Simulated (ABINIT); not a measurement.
System: BiTe₃, space group R3m (No. 160).

Input of the run:
```
ndtset 7
scalecart1 3*0.9795861087
scalecart2 3*0.9864848297
scalecart3 3*0.9932883884
scalecart4 3*1.0000000000
scalecart5 3*1.0066227096
scalecart6 3*1.0131594038
scalecart7 3*1.0196128224

pp_dirpath "./"
pseudos "Bi.GGA_PBE-JTH.xml, Te.GGA_PBE-JTH.xml"

acell 3*1.0 Angstrom
rprim
     2.1583991894     1.2461523530     8.2915284248
    -2.1583991894     1.2461523530     8.2915284248
     0.0000000000    -2.4923047060     8.2915284248
ntypat 2
znucl 83 52
natom 4
typat 1 2 2 2
xred
     0.6074350000     0.6074350000     0.6074350000
     0.1948200000     0.1948200000     0.1948200000
     0.0227230000     0.0227230000     0.0227230000
     0.7765230000     0.7765230000     0.7765230000

ecut 598.650497 eV
pawecutdg 44.0
pawxcdev 0

kptopt 1
ngkpt 7 7 7
nshiftk 1
shiftk 0.0 0.0 0.0

ixc -116133

nband 21
occopt 3
tsmear 0.00183747

nstep 100
tolvrs 1.0e-9

iomode 3
prtwf 0
prtden 0
prteig 0
prtebands 0
enunit 1
```

Run as:
```bash
mpirun --bind-to none -np 4 abinit run.abi > log 2>&1
```

Method: plane-wave DFT, no spin polarisation; energies at scaled volumes of the given cell, shape and fractions fixed, counted from the fit's minimum, third-order Birch-Murnaghan fit (ABINIT 10.8.3). Level: PBEsol.

- k mesh: 7×7×7
- occupations: Fermi–Dirac
- smearing width: 0.05 eV
- potentials: JTH PAW PBE v2.0
- wave cutoff: 598.7 eV
- program settings: ecut fine grid 1197.3 eV

Describe the result: the energy and pressure against volume. The volume takes the values 31.45, 32.11, 32.78, 33.45, 34.12, 34.79, 35.46 Å³/atom.

A third-order Birch–Murnaghan fit gives V0 = 31.75 Å³/atom, B0 = 54.8 GPa and B′ = 4.7. The energy rises from 0.52 meV/atom at volume 31.45 Å³/atom to 59.92 meV/atom at 35.46 Å³/atom. The pressure falls from 0.54 GPa at volume 31.45 Å³/atom to −4.67 GPa at 35.46 Å³/atom, and changes sign near 31.76 Å³/atom.

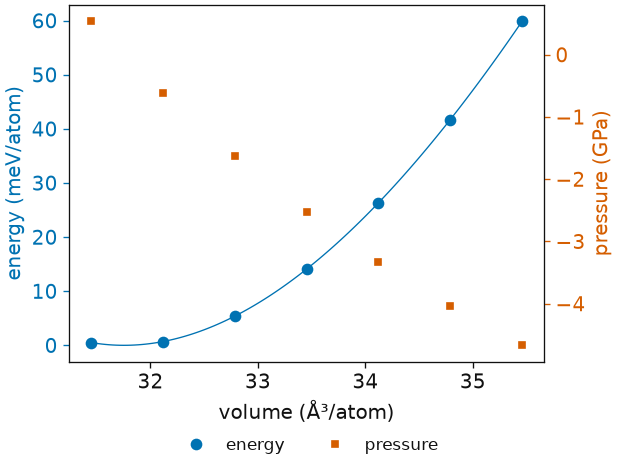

Limits of the calculation: pressures at fixed basis lie under the slope of the energies; spin-orbit coupling left out, heavy elements; shape and atomic fractions are frozen while scaling, which makes layered, chain and framework solids too stiff.

Timing: the PBEsol equation of state behind this (4 atoms in its input) took 19 min (wall time) on 4 MPI ranks of Arm Neoverse V1. The host was shared with other jobs, which can slow a run.
